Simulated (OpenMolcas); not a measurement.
Run report: C₂H₃ClSi, energy and gradient calculation (part 1 of 2)

The run: energy and gradient calculation of C₂H₃ClSi, SMILES ClC1=C[SiH2]1. Method and program: M06-L/def2-SVP, RKS (OpenMolcas 26.06).

The geometry comes from this level: PBE0-D4/def2-TZVP.

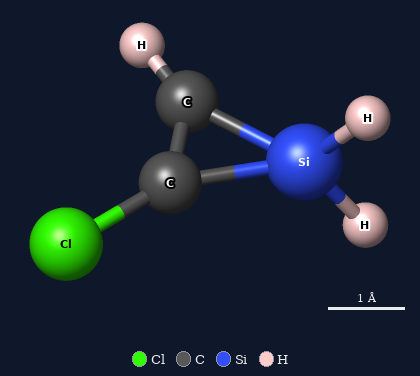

*The structure (ball-and-stick view, seen at a tilt).*

Bond lengths as drawn: C–C 1.33 Å, C–Cl 1.70 Å, C–H 1.08 Å, C–Si 1.80 to 1.82 Å and H–Si 1.48 Å.

The input:
```
&GATEWAY
 BasLib=$CurrDir
 Coord=input.xyz
 Basis=def2-SVP
 Group=NoSym

&SEWARD
 GridInput
 Grid=UltraFine
 End of Grid

&SCF
 KSDFT=M06L
 Thresholds=1e-10 1e-07 1e-07 1e-05
 PrOrbitals=1 2

&ALASKA
```

File input.xyz:
```
7

Cl    -1.169200    -2.293300     0.411500
C     -0.358000    -0.819900     0.163200
C      0.836800    -0.330000     0.466700
Si    -0.185900     0.871600    -0.438900
H      1.727500    -0.673800     0.975600
H     -0.837800     2.011300     0.248800
H      0.047800     1.166200    -1.872600
```

Machine: 1 thread of AMD EPYC (Zen 3), 192 GiB of memory available, shared host.

Launch command:
```bash
export MOLCAS_MEM=1860
pymolcas calc.input > calc.log
```

What the program printed:
```
--- Start Module: gateway ---

                                              &GATEWAY

                       available to each process: 1.9 GB of memory, 1 thread

 Basis Set     1 Label: CL.DEF2-SVP
 Basis set is read from library:.
 basistype.tbl is not found

 Basis Set     2 Label: C.DEF2-SVP
 Basis set is read from library:.
 basistype.tbl is not found

 Basis Set     3 Label: SI.DEF2-SVP
 Basis set is read from library:.
 basistype.tbl is not found

 Basis Set     4 Label: H.DEF2-SVP
 Basis set is read from library:.
 basistype.tbl is not found

++    Symmetry information:
      ---------------------

                    Character Table for C1

                             E
                    a        1  x, y, xy, Rz, z, xz, Ry, yz, Rx, I
--

++    Basis set information:
      ----------------------

      Basis set label: CL.DEF2-SVP.........

      Electronic valence basis set:
      ------------------
      Associated Effective Charge  17.000000 au
      Associated Actual Charge     17.000000 au
      Nuclear Model: Point charge

      Shell  nPrim  nBasis  Cartesian Spherical Contaminant
         s      10       4        X
         p       7       3        X
         d       1       1                 X

      Basis set label: C.DEF2-SVP.........

      Electronic valence basis set:
      ------------------
      Associated Effective Charge   6.000000 au
      Associated Actual Charge      6.000000 au
      Nuclear Model: Point charge

      Shell  nPrim  nBasis  Cartesian Spherical Contaminant
         s       7       3        X
         p       4       2        X
         d       1       1                 X

      Basis set label: SI.DEF2-SVP.........

      Electronic valence basis set:
      ------------------
      Associated Effective Charge  14.000000 au
      Associated Actual Charge     14.000000 au
      Nuclear Model: Point charge

      Shell  nPrim  nBasis  Cartesian Spherical Contaminant
         s      10       4        X
         p       7       3        X
         d       1       1                 X

      Basis set label: H.DEF2-SVP.........

      Electronic valence basis set:
      ------------------
      Associated Effective Charge   1.000000 au
      Associated Actual Charge      1.000000 au
      Nuclear Model: Point charge

      Shell  nPrim  nBasis  Cartesian Spherical Contaminant
         s       4       2        X
         p       1       1        X
--

++    Molecular structure info:
      -------------------------

                    ************************************************
                    **** Cartesian Coordinates / bohr, angstrom ****
                    ************************************************

     Center  Label                x              y              z                     x              y              z
        1      CL1             -2.209468      -4.333709       0.777622             -1.169200      -2.293300       0.411500
        2      C2              -0.676522      -1.549386       0.308403             -0.358000      -0.819900       0.163200
        3      C3               1.581323      -0.623610       0.881935              0.836800      -0.330000       0.466700
        4      SI4             -0.351300       1.647085      -0.829401             -0.185900       0.871600      -0.438900
        5      H5               3.264502      -1.273297       1.843617              1.727500      -0.673800       0.975600
        6      H6              -1.583213       3.800806       0.470164             -0.837800       2.011300       0.248800
        7      H7               0.090329       2.203799      -3.538701              0.047800       1.166200      -1.872600

                    ***************************************
                    *    InterNuclear Distances / bohr    *
                    ***************************************

               1 CL1           2 C2            3 C3            4 SI4           5 H5            6 H6
    1 CL1      0.000000
    2 C2       3.212871        0.000000
    3 C3       5.305263        2.506764        0.000000
    4 SI4      6.465695        3.408489        3.437987        0.000000
    5 H5       6.361353        4.238487        2.044509        5.361687        0.000000
    6 H6       8.164378        5.428887        5.455208        2.800891        7.150751        0.000000
    7 H7       8.164479        5.429058        5.455211        2.800942        7.150868        4.628409

               7 H7
    7 H7       0.000000

                    *******************************************
                    *    InterNuclear Distances / angstrom    *
                    *******************************************

               1 CL1           2 C2            3 C3            4 SI4           5 H5            6 H6
    1 CL1      0.000000
    2 C2       1.700178        0.000000
    3 C3       2.807424        1.326522        0.000000
    4 SI4      3.421498        1.803695        1.819305        0.000000
    5 H5       3.366283        2.242911        1.081908        2.837282        0.000000
    6 H6       4.320403        2.872843        2.886772        1.482168        3.784014        0.000000
    7 H7       4.320456        2.872934        2.886773        1.482195        3.784077        2.449249

               7 H7
    7 H7       0.000000

                    **************************************
                    *    Valence Bond Angles / degree    *
                    **************************************
                          Atom centers                 Phi
                      2 C2       3 C3       5 H5       137.04
                      6 H6       4 SI4      7 H7       111.43
--

            Nuclear Potential Energy            179.92231859 au

--- Stop Module: gateway /rc=_RC_ALL_IS_WELL_ ---

--- Start Module: seward ---

                                              &SEWARD

                       available to each process: 1.9 GB of memory, 1 thread

               SEWARD will generate:
                  Multipole Moment integrals up to order  2
                  Kinetic Energy integrals
                  Nuclear Attraction integrals (point charge)
                  One-Electron Hamiltonian integrals
                  Velocity integrals
                  Orbital angular momentum around ( -0.8275  -1.4091   0.1894 )
                  Velocity quadrupole around ( -0.8275  -1.4091   0.1894 )
                  Two-Electron Repulsion integrals

                   Integrals are discarded if absolute value <: 1.00E-14
                   Integral cutoff threshold is set to       <: 1.00E-16

            Nuclear Potential Energy            179.92231859 au

      Basis set specifications :
      Symmetry species         a
      Basis functions           79

--- Stop Module: seward /rc=_RC_ALL_IS_WELL_ ---
--- Module seward spent 2 seconds ---

--- Start Module: scf ---

                                                &SCF

                       available to each process: 1.9 GB of memory, 1 thread

 ###############################################################################
 ###     Minimized-density-differences option turned off!                    ###
 ###############################################################################
++    Input section:
      --------------

      Header of the integral files:

      Cartesian coordinates in angstrom:
      -----------------------------------------------------
      No.  Label        X            Y            Z
      -----------------------------------------------------
       1   CL1       -1.16920000  -2.29330000   0.41150000
       2   C2        -0.35800000  -0.81990000   0.16320000
       3   C3         0.83680000  -0.33000000   0.46670000
       4   SI4       -0.18590000   0.87160000  -0.43890000
       5   H5         1.72750000  -0.67380000   0.97560000
       6   H6        -0.83780000   2.01130000   0.24880000
       7   H7         0.04780000   1.16620000  -1.87260000
      -----------------------------------------------------
      Nuclear repulsion energy =  179.92231859
--

++    Orbital specifications:
      -----------------------

      Symmetry species               1
                                     a
      Frozen orbitals                0
      Occupied orbitals             23
      Secondary orbitals            56
      Deleted orbitals               0
      Total number of orbitals      79
      Number of basis functions     79
--

      Molecular charge                           0.000

      Numerical integration parameters
      --------------------------------
      Radial quadrature type:                         MHL
      Size of radial grid:                            99
      Lebedev angular grid:                           41
      Angular grid pruned with the crowding factor:  1.00E+10
                                 and fading factor:  1.00E+01
      Screening threshold for integral computation:   1.00E-11
      Radial quadrature accuracy:                     1.00E-25
      Maximum batch size:                             128
      AO values are stored on disk
      The same grid will be used for all iterations.

      DFT functional specifications
      -----------------------------
      Using Libxc version: 6.2.2
      Please cite the following reference:
      S. Lehtola, C. Steigemann, M. J.T. Oliveira, and M. A.L. Marques.,  SoftwareX 7, 1–5 (2018) doi:10.1016/j.softx.2017.11.002

      * Minnesota M06-L exchange functional
      * Minnesota M06-L correlation functional
        - Y. Zhao and D. G. Truhlar.,  Theor. Chem. Acc. 120, 215 (2008) doi:10.1007/s00214-007-0310-x

++    Optimization specifications:
      ----------------------------

      SCF Algorithm: Conventional
      D(i)-D(i-1) density differences are used
      Number of density matrices in core                 5
      Maximum number of NDDO SCF iterations            400
      Maximum number of HF SCF iterations              400
      Threshold for SCF energy change             1.00E-10
      Threshold for density matrix                1.00E-07
      Threshold for Fock matrix                   1.00E-07
      Threshold for linear dependence             1.00E-09
      Threshold at which DIIS is turned on        1.50E-01
      Maximum depth in the DIIS procedure                5
      Maximum depth in the BFGS Hessian update          30
      Threshold at which QNR/C2DIIS is turned on  7.50E-02
      Threshold for Norm(delta) (QNR/C2DIIS)      1.00E-05
      All orbitals punched on: SCFORB
--

      Input vectors read from INPORB
      Orbital file label: *Guess orbitals

++ Convergence information
                                   M06L       iterations: Energy and convergence statistics

Iter     Tot. M06L       One-elec.       Two-elec.     Energy      Max Dij or  Max Fij      DNorm      TNorm      AccCon     Time
         Energy          Energy          Energy        Change      Delta Norm                                                in Sec.
   1  -826.987679632 -1552.297641349   545.387643130   0.00E+00    3.44E-01*   1.10E-01*    9.28E+00   1.86E+02   None         2.
   2  -827.055370913 -1565.327197840   558.349508340  -6.77E-02*   2.78E-01*   7.22E-02*    3.07E+00   1.88E+02   EDIIS        2.
   3  -827.209655597 -1557.404058277   550.272084093  -1.54E-01*   2.62E-01*   4.92E-02*    1.41E+00   1.87E+02   EDIIS        2.
   4  -827.271422081 -1559.312417619   552.118676951  -6.18E-02*   1.76E-01*   3.50E-02*    9.77E-01   1.87E+02   EDIIS        2.
   5  -827.316350079 -1559.429815015   552.191146349  -4.49E-02*   8.55E-02*   2.36E-02*    7.30E-01   1.87E+02   EDIIS        2.
   6  -827.320500455 -1558.713415776   551.470596735  -4.15E-03*   7.86E-02*   1.35E-02*    6.72E-01   1.87E+02   c2DIIS       2.
   7  -827.326026034 -1559.599980164   552.351635543  -5.53E-03*   5.55E-03*   9.32E-03*    3.34E-01   1.87E+02   c2DIIS       2.
   8  -827.335159785 -1559.075481884   551.818003512  -9.13E-03*   1.36E-02*   1.91E-03*    4.91E-02   1.87E+02   QNRc2DIIS    2.
   9  -827.335025223 -1559.221013373   551.963669562   1.35E-04*   9.35E-03*   4.61E-03*    5.92E-02   1.87E+02   QNRc2DIIS    2.
  10  -827.335206629 -1559.163867287   551.906342071  -1.81E-04*   1.64E-03*   5.23E-04*    3.73E-02   1.87E+02   QNRc2DIIS    2.
  11  -827.335213053 -1559.151558556   551.894026916  -6.42E-06*   2.35E-04*   6.31E-05*    7.53E-03   1.87E+02   QNRc2DIIS    2.
  12  -827.335213174 -1559.145853991   551.888322229  -1.21E-07*   5.06E-05*   1.02E-05*    1.14E-03   1.87E+02   QNRc2DIIS    2.
  13  -827.335213176 -1559.145449096   551.887917332  -2.25E-09*   2.17E-05*   5.87E-06*    2.73E-04   1.87E+02   QNRc2DIIS    2.
  14  -827.335213177 -1559.145692054   551.888160290  -8.73E-10*   3.29E-06    8.26E-07*    1.24E-04   1.87E+02   QNRc2DIIS    2.
  15  -827.335213177 -1559.145690215   551.888158451  -1.61E-11    7.42E-07    2.90E-07*    2.03E-05   1.87E+02   QNRc2DIIS    2.
  16  -827.335213177 -1559.145688056   551.888156291  -5.68E-13    1.06E-07    2.97E-08     4.43E-06   1.87E+02   QNRc2DIIS    2.

       Convergence after  16 Iterations
--

 *****************************************************************************************************************************
 *                                             SCF/KS-DFT Program, Final results                                             *
 *                                                       Final Results                                                       *
 *****************************************************************************************************************************
```

Run time: the OpenMolcas run behind this (7 atoms in its input) took 43 s of wall time on one thread of AMD EPYC 7R43 (Zen 3). The machine was shared, so the time is rough.
